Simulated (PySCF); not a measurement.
# IBr⁻: changing the method

Starting from one script, swap the method and compare what comes out for IBr⁻.

Computed with PySCF 2.14.0. Level: method and basis as typed in the scripts.

8 further runs of the same task are left out: 1 for a known fault of the program, 7 that didn't finish.

## (1) The system as given

IBr⁻: 2 atoms, charge -1, spin multiplicity 2.

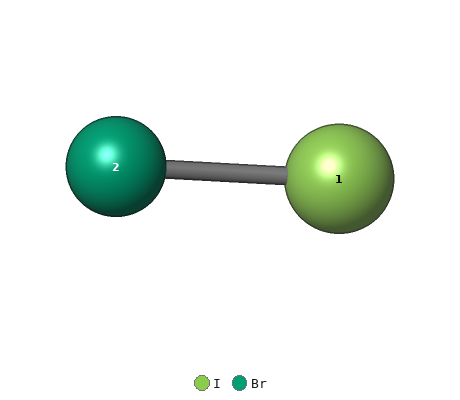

The starting geometry (iodine green, bromine teal); atoms are numbered from 1 in the order of the file.

## (2) The run that the others are compared with

File input.py:

```python
from pyscf import gto, dft, tdscf

mol = gto.M(
    atom='I 0 0 0; Br 0 0 2.399',
    basis='lanl2dz',
    ecp={'I': 'lanl2dz', 'Br': 'lanl2dz'},
    charge=-1,
    spin=1,
    symmetry=True,
    verbose=4,
)
mf = dft.UKS(mol, xc='o3lyp')
mf.kernel()
td = tdscf.TDA(mf)
td.nstates = 3
td.kernel()
td.analyze(verbose=3)
mf.dip_moment()
print('orbital energies (hartree):', [e[max(0, n-3):n+3].round(4) for e, n in zip(mf.mo_energy, mol.nelec)])
```

Launch:

```console
OMP_NUM_THREADS=1 python input.py
```

Its log is not repeated here.

In short: E(SCF) = -24.581605 Eh, 8 cycles, ⟨S²⟩ = 0.750, excitations 2.94, 2.94, 5.07 eV.

The bond length is a typed value, not an optimised one. The dipole of an ion depends on the origin.

## (3) Wb97x

Run 1 changes functional: o3lyp → wb97x.

Edit input.py of step 2 so:

```diff
@@ -11,3 +11,3 @@
 )
-mf = dft.UKS(mol, xc='o3lyp')
+mf = dft.UKS(mol, xc='wb97x')
 mf.kernel()
```

Launch:

```console
OMP_NUM_THREADS=1 python input.py
```

Standard output:

```text
[lines on the frontier levels of each cycle are left out]
PySCF version 2.14.0

[INPUT] verbose = 4
[INPUT] num. atoms = 2
[INPUT] num. electrons = 15
[INPUT] charge = -1
[INPUT] spin (= nelec alpha-beta = 2S) = 1
[INPUT] symmetry True subgroup None
[INPUT] Mole.unit = angstrom
[INPUT] Symbol           X                Y                Z      unit          X                Y                Z       unit  Magmom
[INPUT]  1 I      0.000000000000   0.000000000000   0.000000000000 AA    0.000000000000   0.000000000000   0.000000000000 Bohr   0.0
[INPUT]  2 Br     0.000000000000   0.000000000000   2.399000000000 AA    0.000000000000   0.000000000000   4.533452972832 Bohr   0.0

nuclear repulsion = 10.8085382805669
point group symmetry = Coov
symmetry origin: [0.         0.         1.80307789]
symmetry axis x: [1. 0. 0.]
symmetry axis y: [0. 1. 0.]
symmetry axis z: [0. 0. 1.]
num. orbitals of irrep A1 = 8
num. orbitals of irrep E1x = 4
num. orbitals of irrep E1y = 4
number of shells = 8
number of NR pGTOs = 24
number of NR cGTOs = 16
basis = lanl2dz
ecp = {'I': 'lanl2dz', 'Br': 'lanl2dz'}

******** <class 'pyscf.dft.uks_symm.SymAdaptedUKS'> ********
method = SymAdaptedUKS
initial guess = minao
damping factor = 0
level_shift factor = 0
DIIS = <class 'pyscf.scf.diis.CDIIS'>
diis_start_cycle = 1
diis_space = 8
diis_damp = 0
SCF conv_tol = 1e-09
SCF conv_tol_grad = None
SCF max_cycles = 50
direct_scf = True
direct_scf_tol = 1e-13
number electrons alpha = 8  beta = 7
XC library pyscf.dft.libxc version 7.0.0
    S. Lehtola, C. Steigemann, M. J.T. Oliveira, and M. A.L. Marques.,  SoftwareX 7, 1–5 (2018)
XC functionals = wb97x
    J.-D. Chai and M. Head-Gordon.,  J. Chem. Phys. 128, 084106 (2008)
radial grids:
    Treutler-Ahlrichs [JCP 102, 346 (1995); DOI:10.1063/1.469408] (M4) radial grids

becke partition: Becke, JCP 88, 2547 (1988); DOI:10.1063/1.454033
pruning grids: <function nwchem_prune>
grids dens level: 3
symmetrized grids: True
atomic radii adjust function: <function treutler_atomic_radii_adjust>
small_rho_cutoff = 0
Freeze 0 electrons in irreps []
    15 free electrons in irreps A1 E1x E1y
Set gradient conv threshold to 3.16228e-05
tot grids = 42384
init E= -10.4127163553896

cycle= 1 E= -24.5253532954917  delta_E= -14.1  |g|= 0.32  |ddm|= 3.85
cycle= 2 E= -24.5574676814227  delta_E= -0.0321  |g|= 0.0497  |ddm|= 0.497
cycle= 3 E= -24.559335775213  delta_E= -0.00187  |g|= 0.00984  |ddm|= 0.0979
cycle= 4 E= -24.5594473433143  delta_E= -0.000112  |g|= 0.00194  |ddm|= 0.0251
cycle= 5 E= -24.559455507749  delta_E= -8.16e-06  |g|= 0.000276  |ddm|= 0.00915
cycle= 6 E= -24.5594556907989  delta_E= -1.83e-07  |g|= 4.87e-05  |ddm|= 0.000989
cycle= 7 E= -24.5594556961071  delta_E= -5.31e-09  |g|= 9.79e-06  |ddm|= 0.000206
cycle= 8 E= -24.5594556962895  delta_E= -1.82e-10  |g|= 1.28e-06  |ddm|= 3.89e-05
Extra cycle  E= -24.5594556962919  delta_E= -2.36e-12  |g|= 4e-07  |ddm|= 3.33e-06
converged SCF energy = -24.5594556962919  <S^2> = 0.75062806  2S+1 = 2.000628

******** <class 'pyscf.tdscf.uks.TDA'> for <class 'pyscf.dft.uks_symm.SymAdaptedUKS'> ********
nstates = 3
deg_eia_thresh = 1.000e-03
wfnsym = None
conv_tol = 1e-05
eigh lindep = 1e-12
eigh level_shift = 0
eigh max_cycle = 100

Excitation energies (eV)
[3.05870145 3.05870145 5.40040193]

** Excitation energies and oscillator strengths **
Excited State   1:  E1y      3.05870 eV    405.35 nm  f=0.0000
Excited State   2:  E1x      3.05870 eV    405.35 nm  f=0.0000
Excited State   3:  E1y      5.40040 eV    229.58 nm  f=0.0015

WARN: System has nonzero charge -1; the dipole moment is origin-dependent.
Location of origin: [0. 0. 0.]

Dipole moment(X, Y, Z, Debye):  0.00000,  0.00000, -5.63164
orbital energies (hartree): [array([-0.1289, -0.1289, -0.0335,  0.6465,  0.674 ,  0.674 ]), array([-0.2098, -0.1186, -0.1186,  0.206 ,  0.6525,  0.6777])]
```

It took 2.7 s on 1 thread of Arm Neoverse V1, shared host.

This run: E(SCF) = -24.559456 Eh, 8 cycles, ⟨S²⟩ = 0.751, excitations 3.06, 3.06, 5.40 eV.

## (4) CASSCF (ROHF)

Run 2 changes step after the SCF: tda → casscf; SCF type: UKS → ROHF; functional: o3lyp → none (Hartree–Fock); active space: none → 5 electrons in 4 orbitals.

File input.py:

```python
from pyscf import gto, scf, mcscf

mol = gto.M(
    atom='I 0 0 0; Br 0 0 2.399',
    basis='lanl2dz',
    ecp={'I': 'lanl2dz', 'Br': 'lanl2dz'},
    charge=-1,
    spin=1,
    symmetry=True,
    verbose=4,
)
mf = scf.ROHF(mol)
mf.kernel()
mc = mcscf.CASSCF(mf, 4, 5)
mc.kernel()
mc.analyze()
mf.dip_moment()
print('orbital energies (hartree):', mf.mo_energy[..., max(0, mol.nelec[1]-3):mol.nelec[0]+3].round(4))
```

Launch:

```console
OMP_NUM_THREADS=1 python input.py
```

Standard output:

```text
PySCF version 2.14.0

[INPUT] verbose = 4
[INPUT] num. atoms = 2
[INPUT] num. electrons = 15
[INPUT] charge = -1
[INPUT] spin (= nelec alpha-beta = 2S) = 1
[INPUT] symmetry True subgroup None
[INPUT] Mole.unit = angstrom
[INPUT] Symbol           X                Y                Z      unit          X                Y                Z       unit  Magmom
[INPUT]  1 I      0.000000000000   0.000000000000   0.000000000000 AA    0.000000000000   0.000000000000   0.000000000000 Bohr   0.0
[INPUT]  2 Br     0.000000000000   0.000000000000   2.399000000000 AA    0.000000000000   0.000000000000   4.533452972832 Bohr   0.0

nuclear repulsion = 10.8085382805669
point group symmetry = Coov
symmetry origin: [0.         0.         1.80307789]
symmetry axis x: [1. 0. 0.]
symmetry axis y: [0. 1. 0.]
symmetry axis z: [0. 0. 1.]
num. orbitals of irrep A1 = 8
num. orbitals of irrep E1x = 4
num. orbitals of irrep E1y = 4
number of shells = 8
number of NR pGTOs = 24
number of NR cGTOs = 16
basis = lanl2dz
ecp = {'I': 'lanl2dz', 'Br': 'lanl2dz'}

******** <class 'pyscf.scf.hf_symm.SymAdaptedROHF'> ********
method = SymAdaptedROHF
initial guess = minao
damping factor = 0
level_shift factor = 0
DIIS = <class 'pyscf.scf.diis.CDIIS'>
diis_start_cycle = 1
diis_space = 8
diis_damp = 0
SCF conv_tol = 1e-09
SCF conv_tol_grad = None
SCF max_cycles = 50
direct_scf = True
direct_scf_tol = 1e-13
num. doubly occ = 7  num. singly occ = 1
Freeze 0 electrons in irreps []
    15 free electrons in irreps A1 E1x E1y
Set gradient conv threshold to 3.16228e-05
init E= -9.67121520669156
HOMO (A1) = 0.124592755111914  LUMO (E1y) = 0.610607293285374
cycle= 1 E= -24.0500298904321  delta_E= -14.4  |g|=  0.6  |ddm|= 3.91
HOMO (A1) = 0.092242752472426  LUMO (A1) = 0.730820825146824
cycle= 2 E= -24.0832130617636  delta_E= -0.0332  |g|= 0.0554  |ddm|= 0.534
HOMO (A1) = 0.118232590734998  LUMO (A1) = 0.720568668987393
cycle= 3 E= -24.0842847751425  delta_E= -0.00107  |g|= 0.00939  |ddm|= 0.0772
HOMO (A1) = 0.11339897218244  LUMO (A1) = 0.721106627287318
cycle= 4 E= -24.0843440114321  delta_E= -5.92e-05  |g|= 0.00141  |ddm|= 0.0192
HOMO (A1) = 0.113454554836174  LUMO (A1) = 0.720551852162783
cycle= 5 E= -24.0843465445586  delta_E= -2.53e-06  |g|= 0.000341  |ddm|= 0.00418
HOMO (A1) = 0.113538591122973  LUMO (A1) = 0.720459922581797
cycle= 6 E= -24.0843467515757  delta_E= -2.07e-07  |g|= 6.72e-05  |ddm|= 0.00115
HOMO (A1) = 0.113527160728047  LUMO (A1) = 0.720427008726571
cycle= 7 E= -24.0843467585449  delta_E= -6.97e-09  |g|= 5.44e-06  |ddm|= 0.000254
HOMO (A1) = 0.113529536563559  LUMO (A1) = 0.720428991642501
cycle= 8 E= -24.0843467585747  delta_E= -2.99e-11  |g|= 7.29e-07  |ddm|= 1.95e-05
HOMO (A1) = 0.113529348522791  LUMO (A1) = 0.720428892601899
Extra cycle  E= -24.0843467585751  delta_E= -3.98e-13  |g|= 2.03e-07  |ddm|= 1.44e-06
converged SCF energy = -24.0843467585751

******** <class 'pyscf.mcscf.mc1step_symm.SymAdaptedCASSCF'> ********
CAS (3e+2e, 4o), ncore = 5, nvir = 7
max_cycle_macro = 50
max_cycle_micro = 4
conv_tol = 1e-07
conv_tol_grad = None
orbital rotation max_stepsize = 0.02
orbital rotation threshold for CI restart = 0.01
augmented hessian ah_max_cycle = 30
augmented hessian ah_conv_tol = 1e-12
augmented hessian ah_linear dependence = 1e-14
augmented hessian ah_level shift = 1e-08
augmented hessian ah_start_tol = 2.5
augmented hessian ah_start_cycle = 3
augmented hessian ah_grad_trust_region = 3
kf_trust_region = 3
kf_interval = 4
ci_response_space = 4
ci_grad_trust_region = 3
with_dep4 0
natorb = False
canonicalization = True
sorting_mo_energy = False
ao2mo_level = 2
internal_rotation = False
******** <class 'pyscf.fci.direct_spin1_symm.FCISolver'> ********
max. cycles = 50
conv_tol = 1e-08
davidson only = False
linear dependence = 1e-12
level shift = 0.001
max iter space = 12
nroots = 1
pspace_size = 400
spin = None
CI wfn symmetry = None
Symmetries of active orbitals: E1x E1y A1 A1
Active space CI wfn symmetry = A1
CASCI E = -24.0844145795043  S^2 = 0.7500000
Set conv_tol_grad to 0.000316228
macro iter   1 (  7 JK    2 micro), CASSCF E = -24.0844191972872  dE = -4.61778293e-06  S^2 = 0.7500000
               |grad[o]|=0.00013  |grad[c]|=0.00603  |ddm|=0.000726  |maxRot[o]|=0.0699
macro iter   2 (  7 JK    2 micro), CASSCF E = -24.0844242473039  dE = -5.05001663e-06  S^2 = 0.7500000
               |grad[o]|=0.000117  |grad[c]|=0.00492  |ddm|=0.000464  |maxRot[o]|=0.0699
macro iter   3 (  7 JK    2 micro), CASSCF E = -24.0844293569846  dE = -5.10968075e-06  S^2 = 0.7500000
               |grad[o]|=0.000101  |grad[c]|=0.00356  |ddm|=0.000299  |maxRot[o]|=0.0699
macro iter   4 (  6 JK    1 micro), CASSCF E = -24.0844348551018  dE = -5.49811722e-06  S^2 = 0.7500000
               |grad[o]|=8.49e-05  |grad[c]|=0.00271  |ddm|=0.000269  |maxRot[o]|=0.0799
macro iter   5 (  6 JK    1 micro), CASSCF E = -24.0844396830025  dE = -4.82790068e-06  S^2 = 0.7500000
               |grad[o]|=6.7e-05  |grad[c]|=0.000578  |ddm|=0.000177  |maxRot[o]|=0.0799
macro iter   6 (  6 JK    1 micro), CASSCF E = -24.0844435897615  dE = -3.90675898e-06  S^2 = 0.7500000
               |grad[o]|=5.09e-05  |grad[c]|=0.00169  |ddm|=0.000117  |maxRot[o]|=0.0799
macro iter   7 (  5 JK    1 micro), CASSCF E = -24.0844458068125  dE = -2.21705098e-06  S^2 = 0.7500000
               |grad[o]|=3.69e-05  |grad[c]|=0.00185  |ddm|=3.76e-05  |maxRot[o]|= 0.06
macro iter   8 (  1 JK    1 micro), CASSCF E = -24.0844458068143  dE = -1.84385840e-12  S^2 = 0.7500000
               |grad[o]|=2.77e-05  |grad[c]|=1.3e-06  |ddm|=1.15e-06  |maxRot[o]|=    0
1-step CASSCF converged in   8 macro ( 45 JK  11 micro) steps
CASSCF canonicalization
Density matrix diagonal elements [1.99992024e+00 1.99992024e+00 1.00001377e+00 1.45745994e-04]
CASSCF energy = -24.0844458068143
CASCI E = -24.0844458068143  E(CI) = -3.81637305088464  S^2 = 0.7500000
Natural occ [1.99992024e+00 1.99992024e+00 1.00001381e+00 1.45707744e-04]
Natural orbital (expansion on meta-Lowdin AOs) in CAS space
               #1        #2        #3        #4
0 I 5s           0.00000  -0.00000   0.14698   0.04897
0 I 6s           0.00000   0.00000   0.05936  -0.05347
0 I 5px          0.91880   0.00000  -0.00000  -0.00000
0 I 5py          0.00000   0.91880  -0.00000   0.00000
0 I 5pz          0.00000  -0.00000   0.63278  -0.36515
0 I 6px          0.37189  -0.00000   0.00000  -0.00000
0 I 6py         -0.00000   0.37189   0.00000  -0.00000
0 I 6pz         -0.00000   0.00000   0.31432   0.91786
1 Br 4s          0.00000   0.00000  -0.15991  -0.02278
1 Br 5s         -0.00000  -0.00000  -0.10915  -0.05018
1 Br 4px        -0.12493   0.00000   0.00000  -0.00000
1 Br 4py         0.00000  -0.12493   0.00000  -0.00000
1 Br 4pz        -0.00000  -0.00000   0.59431  -0.12541
1 Br 5px        -0.04361   0.00000  -0.00000   0.00000
1 Br 5py        -0.00000  -0.04361  -0.00000   0.00000
1 Br 5pz         0.00000   0.00000   0.29151   0.01357
<mo_coeff-mcscf|mo_coeff-hf>  1      1        1.00000000
<mo_coeff-mcscf|mo_coeff-hf>  2      2        1.00000000
<mo_coeff-mcscf|mo_coeff-hf>  3      3        0.99999999
<mo_coeff-mcscf|mo_coeff-hf>  4      4        0.87274451
<mo_coeff-mcscf|mo_coeff-hf>  4      6       -0.48817725
<mo_coeff-mcscf|mo_coeff-hf>  5      5        0.87274451
<mo_coeff-mcscf|mo_coeff-hf>  5      7       -0.48817725
<mo_coeff-mcscf|mo_coeff-hf>  6      4        0.48817725
<mo_coeff-mcscf|mo_coeff-hf>  6      6        0.87274451
<mo_coeff-mcscf|mo_coeff-hf>  7      5        0.48817725
<mo_coeff-mcscf|mo_coeff-hf>  7      7        0.87274451
<mo_coeff-mcscf|mo_coeff-hf>  8      8        0.99999999
<mo_coeff-mcscf|mo_coeff-hf>  9      9        0.99235597
<mo_coeff-mcscf|mo_coeff-hf>  10     10       1.00000000
<mo_coeff-mcscf|mo_coeff-hf>  11     11       1.00000000
<mo_coeff-mcscf|mo_coeff-hf>  12     12       1.00000000
<mo_coeff-mcscf|mo_coeff-hf>  13     13       1.00000000
<mo_coeff-mcscf|mo_coeff-hf>  14     14       0.99244936
<mo_coeff-mcscf|mo_coeff-hf>  15     15       0.99990729
<mo_coeff-mcscf|mo_coeff-hf>  16     16       0.99999854
** Largest CI components **
  [alpha occ-orbitals] [beta occ-orbitals]            CI coefficient
  [0 1 2]              [0 1]                           0.999960095041
 ** Mulliken pop on meta-lowdin orthogonal AOs  **
 ** Mulliken pop  **
pop of  0 I 5s            1.70065
pop of  0 I 6s            0.27556
pop of  0 I 5px           1.71534
pop of  0 I 5py           1.71534
pop of  0 I 5pz           1.32865
pop of  0 I 6px           0.28477
pop of  0 I 6py           0.28477
pop of  0 I 6pz           0.19079
pop of  1 Br 4s           1.42483
pop of  1 Br 5s           0.53172
pop of  1 Br 4px          1.65722
pop of  1 Br 4py          1.65722
pop of  1 Br 4pz          1.32663
pop of  1 Br 5px          0.34259
pop of  1 Br 5py          0.34259
pop of  1 Br 5pz          0.22132
 ** Mulliken atomic charges  **
charge of    0I =     -0.49588
charge of    1Br =     -0.50412
Mulliken spin population analysis on meta-Lowdin AOs:
 ** Mulliken pop on meta-lowdin orthogonal AOs  **
 ** Mulliken pop  **
pop of  0 I 5s            0.02160
pop of  0 I 6s            0.00352
pop of  0 I 5px           0.00000
pop of  0 I 5py           0.00000
pop of  0 I 5pz           0.40038
pop of  0 I 6px           0.00000
pop of  0 I 6py           0.00000
pop of  0 I 6pz           0.09884
pop of  1 Br 4s           0.02557
pop of  1 Br 5s           0.01191
pop of  1 Br 4px          0.00000
pop of  1 Br 4py          0.00000
pop of  1 Br 4pz          0.35319
pop of  1 Br 5px          0.00000
pop of  1 Br 5py          0.00000
pop of  1 Br 5pz          0.08497
 ** Mulliken atomic charges  **
charge of    0I =      6.47565
charge of    1Br =      6.52435
spop of 0 I 5s          0.02160
spop of 0 I 6s          0.00352
spop of 0 I 5px         0.00000
spop of 0 I 5py         0.00000
spop of 0 I 5pz         0.40038
spop of 0 I 6px         0.00000
spop of 0 I 6py         0.00000
spop of 0 I 6pz         0.09884
spop of 1 Br 4s         0.02557
spop of 1 Br 5s         0.01191
spop of 1 Br 4px        0.00000
spop of 1 Br 4py        0.00000
spop of 1 Br 4pz        0.35319
spop of 1 Br 5px        0.00000
spop of 1 Br 5py        0.00000
spop of 1 Br 5pz        0.08497
Mulliken atomic spins:
spin of  0I =      0.52435
spin of  1Br =      0.47565

WARN: System has nonzero charge -1; the dipole moment is origin-dependent.
Location of origin: [0. 0. 0.]

Dipole moment(X, Y, Z, Debye):  0.00000,  0.00000, -5.75229
orbital energies (hartree): [-0.2341 -0.1333 -0.1333  0.1135  0.7204  0.7429  0.7429]
```

It took 1.3 s on 1 thread of Arm Neoverse V1, shared host.

Outcome: E(SCF) = -24.084347 Eh, 8 cycles, E(CAS) − E(SCF) = -0.00010 Eh.

Natural occupations of the active orbitals: 2.00, 2.00, 1.00, 0.00. All lie within 0.1 of a whole number.

(Continued in part 2 of 2.)
